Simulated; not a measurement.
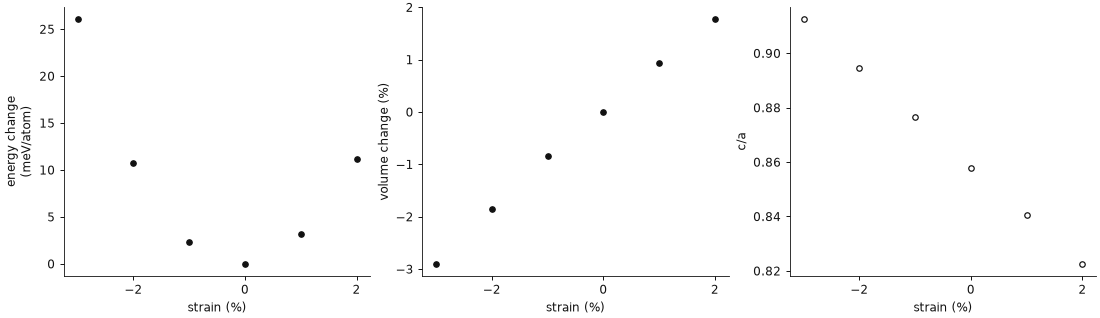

The picture above shows the energy change, volume change and c/a against strain for Zr₂Rh, space group I4/mcm (No. 140).

The given structure:
```
CELL_PARAMETERS angstrom
6.45183 0.00000 0.00000
0.00000 6.45183 0.00000
0.00000 0.00000 5.53404
ATOMIC_POSITIONS crystal
Zr 0.16370 0.66370 0.00000
Zr 0.33630 0.16370 0.00000
Zr 0.33630 0.83630 0.50000
Zr 0.16370 0.33630 0.50000
Zr 0.66370 0.16370 0.50000
Zr 0.83630 0.66370 0.50000
Zr 0.83630 0.33630 0.00000
Zr 0.66370 0.83630 0.00000
Rh 0.00000 0.00000 0.25000
Rh 0.00000 0.00000 0.75000
Rh 0.50000 0.50000 0.75000
Rh 0.50000 0.50000 0.25000
```

Calculation: energy, stress and cell of a relaxed crystal along a series of strains, atoms and what the cell freedom names relaxed within the symmetry; plane waves with PAW datasets, Γ-centred k mesh; energies extrapolated to zero smearing. Level: PBEsol, no spin polarisation.

```tsv
setting	value
wave cutoff	420 eV
k mesh	6×6×6
occupations	Gaussian
smearing width	0.1 eV
strain kind	biaxial in the ab plane
cell freedom	length and tilt of c free
```

### Is the given structure stable along this path?

Yes: the energy rises on both sides of the starting structure, which is therefore a minimum along this path.

### How does the volume change vary with strain?

It rises from −2.90 % at strain −3 % to 1.77 % at 2 %.

Keep in mind: given cell holds a small stress on this mesh.

Wall times with 12 atoms in the input: PBEsol single point, 44 s; PBEsol cell relaxation (5 runs), 6 to 6.9 min each. They ran on one thread of Arm Neoverse V1. Launch command: `dft run input.yaml --threads 1 --pin off --max-ram 2560MiB --backend cpu --events-out ev --progress --plain --runs-dir out`. The times give a sense of scale, and aren't a controlled comparison. The hosts were shared with other jobs. The program was a development build.
